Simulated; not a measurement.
# Relaxation around Y on the Sn site in Sr₂SnO₄

Y on the Sn site in Sr₂SnO₄, a crystal with space group I4/mmm: charge state −1, in a supercell of 56 atoms. The atoms were relaxed with PBEsol.

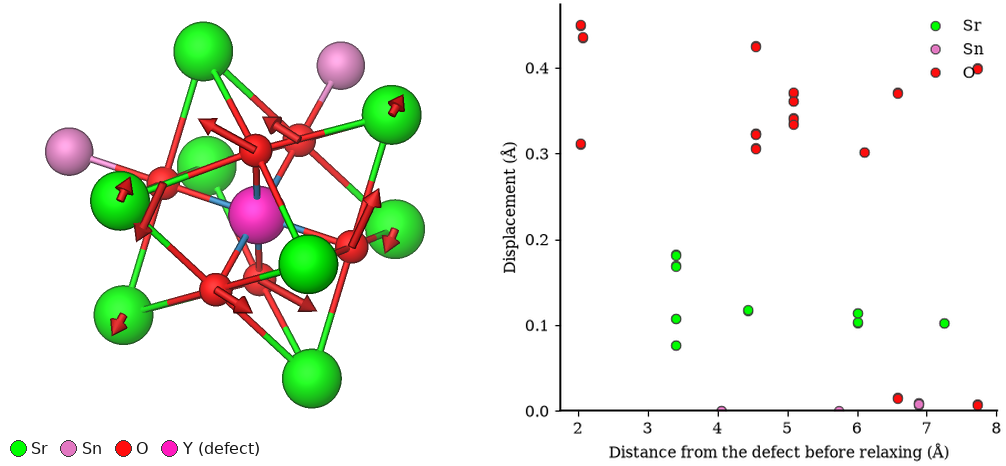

Left: the surroundings of the defect before relaxing, with arrows 3 times as long as the displacements. Right: how far each other atom moves.

The nearest neighbours of the Y atom are six O. Their distance from it grows from 2.04 to 2.18 Å on average. Most of their motion is sideways. The largest displacement of another atom is 0.45 Å; beyond 4.1 Å, half the shortest distance between a defect and its periodic image, no atom moves by more than 0.43 Å.

The run (relaxation of atoms, PBEsol, Sr16YSn7O32, 56 atoms, charge -1, k-mesh 1×1×1, cutoff 420 eV) took 2.7 min on 4 threads of Arm Neoverse V2, shared host.
